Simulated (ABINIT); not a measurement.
Geometry relaxation, with input and output: Si (part 1 of 2)

System: Si (I4/mmm, 1 atom in the cell).
Method: Kohn-Sham DFT of a periodic cell, LDA, JTH PAW LDA v2.0, no spin polarisation (ABINIT 10.8.3).

The structure derives from a Materials Project entry.

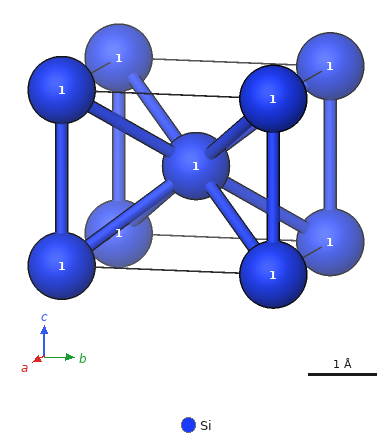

Figure 1. The structure as given in the input (ball-and-stick view of the cell 2 times as large as that of the calculation, set on its symmetry axes, seen slightly off an axis; atoms are numbered from 1 in the order of the input). An atom can appear more than once, as a periodic image. Near neighbours in the periodic cell (some may lie outside the picture): Si has 10 Si at 2.64 to 2.65 Å.

**Input file**
```
# Pseudopotentials
pp_dirpath "./"
pseudos "Si.LDA_PW-JTH.xml"

# Structure
acell 3*1.0 Angstrom
rprim
    -1.6269149300     1.6269149300     1.3203298500
     1.6269149300    -1.6269149300     1.3203298500
     1.6269149300     1.6269149300    -1.3203298500
ntypat 1
znucl 14
natom 1
typat 1
xred
     0.0000000000     0.0000000000     0.0000000000
chkprim 0
chksymtnons 0
tolsym 1.0e-6

# Plane-wave basis
ecut 15.0
pawecutdg 30.0

# k points
kptopt 1
ngkpt 13 13 13
nshiftk 1
shiftk 0.0 0.0 0.0

# Exchange and correlation
ixc 7

# Bands and occupations
nband 6
occopt 3
tsmear 0.05 eV

# SCF cycle
nstep 100
tolvrs 1.0e-9

# Output
iomode 3
prtwf 0
prtden 0
prteig 0
prtebands 0
enunit 2

# Relaxation
ionmov 2
ntime 60
tolmxf 0.0005
optcell 2
dilatmx 1.08
ecutsm 0.5
```

Machine: 1 thread of Arm Neoverse V2, 24 GiB of memory available, shared host.

Launched with:
```bash
abinit run.abi > log 2>&1
```

**What the program printed**
```
.Version 10.8.3 of ABINIT
 Symmetries : space group I4/m m m (#139); Bravais tI (body-center tetrag.)
================================================================================
 Values of the parameters that define the memory need of the present run
     intxc =       0    ionmov =       2      iscf =      17    lmnmax =       8
     lnmax =       4     mgfft =      20  mpssoang =       2    mqgrid =    3001
     natom =       1  nloc_mem =       2    nspden =       1   nspinor =       1
    nsppol =       1      nsym =      16    n1xccc =       1    ntypat =       1
    occopt =       3   xclevel =       1
       mpw =         339          nfft =        8000          nkpt =         196
 PAW method is used; the additional fine FFT grid is defined by:
   mgfftf=        30    nfftf =     27000
================================================================================
================================================================================

--------------------------------------------------------------------------------
------------- Echo of variables that govern the present computation ------------
--------------------------------------------------------------------------------
 -outvars: echo values of preprocessed input variables --------
            acell      1.8897261259E+00  1.8897261259E+00  1.8897261259E+00 Bohr
              amu      2.80855000E+01
          chkprim           0
      chksymtnons           0
          dilatmx      1.08000000E+00
             ecut      1.50000000E+01 Hartree
           ecutsm      5.00000000E-01 Hartree
           enunit           2
           ionmov           2
                       outvar_i_n : Printing only first  50 k-points.
              ixc           7
                       outvar_i_n : Printing only first  50 k-points.
         kptrlatt       13    0    0      0   13    0      0    0   13
          kptrlen      6.48716071E+01
            natom           1
            nband           6
            ngfft          20      20      20
          ngfftdg          30      30      30
             nkpt         196
            nstep         100
             nsym          16
            ntime          60
           ntypat           1
                       prtocc : prtvol=0, do not print more k-points.
           occopt           3
          optcell           2
        pawecutdg      3.00000000E+01 Hartree
           prtden           0
        prtebands           0
           prteig           0
            prtwf           0
            rprim     -1.6269149300E+00  1.6269149300E+00  1.3203298500E+00
                       1.6269149300E+00 -1.6269149300E+00  1.3203298500E+00
                       1.6269149300E+00  1.6269149300E+00 -1.3203298500E+00
          spgroup         139
           tolmxf      5.00000000E-04
           tolsym      1.00000000E-06
           tolvrs      1.00000000E-09
           tsmear      1.83746611E-03 Hartree
            typat      1
           useylm           1
                       outvars : Printing only first  50 k-points.
            znucl       14.00000

================================================================================

 chkinp: Checking input parameters for consistency.

================================================================================
== DATASET  1 ==================================================================

--- !DatasetInfo
iteration_state: {dtset: 1, }
dimensions: {natom: 1, nkpt: 196, mband: 6, nsppol: 1, nspinor: 1, nspden: 1, mpw: 339, }
cutoff_energies: {ecut:  15.0, pawecutdg:  30.0, }
electrons: {nelect:   4.00000000E+00, charge:   0.00000000E+00, occopt:   3.00000000E+00, tsmear:   1.83746611E-03, }
meta: {optdriver: 0, ionmov: 2, optcell: 2, iscf: 17, paral_kgb: 0, }
...

 Exchange-correlation functional for the present dataset will be:
  LDA: Perdew-Wang 92 LSD fit to Ceperley-Alder data - ixc=7
  J.P.Perdew and Y.Wang, PRB 45, 13244 (1992)

 Real(R)+Recip(G) space primitive vectors, cartesian coordinates (Bohr,Bohr^-1):
 R(1)= -3.0744236  3.0744236  2.4950618  G(1)=  0.0000000  0.1626321  0.2003958
 R(2)=  3.0744236 -3.0744236  2.4950618  G(2)=  0.1626321  0.0000000  0.2003958
 R(3)=  3.0744236  3.0744236 -2.4950618  G(3)=  0.1626321  0.1626321  0.0000000
 Unit cell volume ucvol=  9.4334103E+01 bohr^3
 Angles (23,13,12)=  1.04343234E+02  1.04343234E+02  1.20300802E+02 degrees

 Coarse grid specifications (used for wave-functions):

 getcut: wavevector=  0.0000  0.0000  0.0000  ngfft=  20  20  20
         ecut(hartree)=     17.496   => boxcut(ratio)=   2.12241

 Fine grid specifications (used for densities):

 getcut: wavevector=  0.0000  0.0000  0.0000  ngfft=  30  30  30
         ecut(hartree)=     34.992   => boxcut(ratio)=   2.24956

 getcut : COMMENT -
  Note that boxcut > 2.2 ; recall that boxcut=Gcut(box)/Gcut(sphere) = 2
  is sufficient for exact treatment of convolution.
  Such a large boxcut is a waste : you could raise ecut
  e.g. ecut=   44.269373 Hartrees makes boxcut=2

--- Pseudopotential description ------------------------------------------------
- pspini: atom type   1  psp file is ./Si.LDA_PW-JTH.xml
 Pseudopotential format is: paw10
 basis_size (lnmax)=  4 (lmn_size=  8), orbitals=   0   0   1   1
 Spheres core radius: rc_sph= 1.90944987
 Shapefunction is BESSEL type: shapef(r,l)=aa(1,l)*jl(q(1,l)*r)+aa(2,l)*jl(q(2,l)*r)
 Radius for shape functions =  1.60149249
 Compensation charge density is not taken into account in XC energy/potential

   1.56809593E+01                                ecore*ucvol(ha*bohr**3)
--------------------------------------------------------------------------------

================================================================================

=== [ionmov= 2] Broyden-Fletcher-Goldfarb-Shanno method (forces)
================================================================================

--- Iteration: ( 1/60) Internal Cycle: (1/1)
--------------------------------------------------------------------------------

---SELF-CONSISTENT-FIELD CONVERGENCE--------------------------------------------

--- !BeginCycle
iteration_state: {dtset: 1, itime: 1, icycle: 1, }
solver: {iscf: 17, nstep: 100, nline: 4, wfoptalg: 10, }
tolerances: {tolvrs: 1.00E-09, }
...

     iter   Etot(hartree)      deltaE(h)  residm     nres2
 ETOT  1  -3.9509733845963    -3.951E+00 5.991E+00 7.619E-01
 ETOT  2  -4.0049283307926    -5.395E-02 2.446E-01 2.081E-01
 ETOT  3  -4.0048872617308     4.107E-05 3.519E-02 6.478E-02
 ETOT  4  -4.0048379216783     4.934E-05 5.584E-03 2.899E-04
 ETOT  5  -4.0048386752222    -7.535E-07 8.599E-04 1.927E-06
 ETOT  6  -4.0048386771531    -1.931E-09 7.573E-04 9.416E-08
 ETOT  7  -4.0048386746706     2.482E-09 4.270E-04 2.467E-09
 ETOT  8  -4.0048386746263     4.429E-11 2.744E-04 5.934E-10

 At SCF step    8       nres2   =  5.93E-10 < tolvrs=  1.00E-09 =>converged.

 Cartesian components of stress tensor (hartree/bohr^3)
  sigma(1 1)= -3.01777625E-05  sigma(3 2)=  0.00000000E+00
  sigma(2 2)= -3.01777625E-05  sigma(3 1)=  0.00000000E+00
  sigma(3 3)=  6.67316863E-05  sigma(2 1)=  0.00000000E+00

--- !ResultsGS
iteration_state: {dtset: 1, itime: 1, icycle: 1, }
comment   : Summary of ground state results
lattice_vectors:
- [ -3.0744236,   3.0744236,   2.4950618, ]
- [  3.0744236,  -3.0744236,   2.4950618, ]
- [  3.0744236,   3.0744236,  -2.4950618, ]
lattice_lengths: [   5.01293,    5.01293,    5.01293, ]
lattice_angles: [104.343, 104.343, 120.301, ] # degrees, (23, 13, 12)
lattice_volume:   9.4334103E+01
convergence: {deltae:  4.429E-11, res2:  5.934E-10, residm:  2.744E-04, diffor: null, }
etotal    :  -4.00483867E+00
entropy   :   0.00000000E+00
fermie    :   3.61340937E-01
cartesian_stress_tensor: # hartree/bohr^3
- [ -3.01777625E-05,   0.00000000E+00,   0.00000000E+00, ]
- [  0.00000000E+00,  -3.01777625E-05,   0.00000000E+00, ]
- [  0.00000000E+00,   0.00000000E+00,   6.67316863E-05, ]
pressure_GPa:  -6.2531E-02
xred      :
- [  0.0000E+00,   0.0000E+00,   0.0000E+00, Si]
cartesian_forces: # hartree/bohr
- [ -0.00000000E+00,  -0.00000000E+00,  -0.00000000E+00, ]
force_length_stats: {min:   0.00000000E+00, max:   0.00000000E+00, mean:   0.00000000E+00, }
...

 Integrated electronic density in atomic spheres:
 ------------------------------------------------
 Atom  Sphere_radius  Integrated_density
    1        1.90945          1.51208383

---OUTPUT-----------------------------------------------------------------------

 Cartesian coordinates (xcart) [bohr]
  0.00000000000000E+00  0.00000000000000E+00  0.00000000000000E+00
 Reduced coordinates (xred)
  0.00000000000000E+00  0.00000000000000E+00  0.00000000000000E+00
 Cartesian forces (fcart) [Ha/bohr]; max,rms= 0.00000E+00 0.00000E+00 (free atoms)
 -0.00000000000000E+00 -0.00000000000000E+00 -0.00000000000000E+00
 Gradient of E wrt nuclear positions in reduced coordinates (gred)
 -0.00000000000000E+00 -0.00000000000000E+00 -0.00000000000000E+00
 Scale of Primitive Cell (acell) [bohr]
  1.88972612590778E+00  1.88972612590778E+00  1.88972612590778E+00
 Real space primitive translations (rprimd) [bohr]
 -3.07442364785043E+00  3.07442364785043E+00  2.49506181236090E+00
  3.07442364785043E+00 -3.07442364785043E+00  2.49506181236090E+00
  3.07442364785043E+00  3.07442364785043E+00 -2.49506181236090E+00
 Unitary Cell Volume (ucvol) [Bohr^3]=  9.43341030710008E+01
 Angles (23,13,12)= [degrees]
  1.04343234442216E+02  1.04343234442216E+02  1.20300801989863E+02
 Lengths [Bohr]
  5.01293277238241E+00  5.01293277238241E+00  5.01293277238241E+00
 Stress tensor in cartesian coordinates (strten) [Ha/bohr^3]
 -3.01777625116670E-05  0.00000000000000E+00  0.00000000000000E+00
  0.00000000000000E+00 -3.01777625116668E-05  0.00000000000000E+00
  0.00000000000000E+00  0.00000000000000E+00  6.67316862704883E-05
 Total energy (etotal) [Ha]= -4.00483867462629E+00

--- Iteration: ( 2/60) Internal Cycle: (1/1)
--------------------------------------------------------------------------------

---SELF-CONSISTENT-FIELD CONVERGENCE--------------------------------------------

--- !BeginCycle
iteration_state: {dtset: 1, itime: 2, icycle: 1, }
solver: {iscf: 17, nstep: 100, nline: 4, wfoptalg: 10, }
tolerances: {tolvrs: 1.00E-09, }
...

     iter   Etot(hartree)      deltaE(h)  residm     nres2
 ETOT  1  -4.0048598191930    -4.005E+00 5.471E-01 2.625E-04
 ETOT  2  -4.0048590918038     7.274E-07 1.935E-01 3.472E-05
 ETOT  3  -4.0048589840651     1.077E-07 2.336E-02 1.669E-07
 ETOT  4  -4.0048589849702    -9.050E-10 2.161E-02 4.384E-08
 ETOT  5  -4.0048589849820    -1.181E-11 3.085E-03 2.026E-09
 ETOT  6  -4.0048589849832    -1.187E-12 2.583E-03 1.437E-11

 At SCF step    6       nres2   =  1.44E-11 < tolvrs=  1.00E-09 =>converged.

 Cartesian components of stress tensor (hartree/bohr^3)
  sigma(1 1)= -3.94911640E-05  sigma(3 2)=  0.00000000E+00
  sigma(2 2)= -3.94911640E-05  sigma(3 1)=  0.00000000E+00
  sigma(3 3)=  8.36639810E-05  sigma(2 1)=  0.00000000E+00

--- !ResultsGS
iteration_state: {dtset: 1, itime: 2, icycle: 1, }
comment   : Summary of ground state results
lattice_vectors:
- [ -3.0772070,   3.0772070,   2.4900668, ]
- [  3.0772070,  -3.0772070,   2.4900668, ]
- [  3.0772070,   3.0772070,  -2.4900668, ]
lattice_lengths: [   5.01386,    5.01386,    5.01386, ]
lattice_angles: [104.279, 104.279, 120.445, ] # degrees, (23, 13, 12)
lattice_volume:   9.4315794E+01
convergence: {deltae: -1.187E-12, res2:  1.437E-11, residm:  2.583E-03, diffor: null, }
etotal    :  -4.00485898E+00
entropy   :   0.00000000E+00
fermie    :   3.61649113E-01
cartesian_stress_tensor: # hartree/bohr^3
- [ -3.94911640E-05,   0.00000000E+00,   0.00000000E+00, ]
- [  0.00000000E+00,  -3.94911640E-05,   0.00000000E+00, ]
- [  0.00000000E+00,   0.00000000E+00,   8.36639810E-05, ]
pressure_GPa:  -4.5913E-02
xred      :
- [  0.0000E+00,   0.0000E+00,   0.0000E+00, Si]
cartesian_forces: # hartree/bohr
- [ -0.00000000E+00,  -0.00000000E+00,  -0.00000000E+00, ]
force_length_stats: {min:   0.00000000E+00, max:   0.00000000E+00, mean:   0.00000000E+00, }
...

 Integrated electronic density in atomic spheres:
 ------------------------------------------------
 Atom  Sphere_radius  Integrated_density
    1        1.90945          1.50905964
```
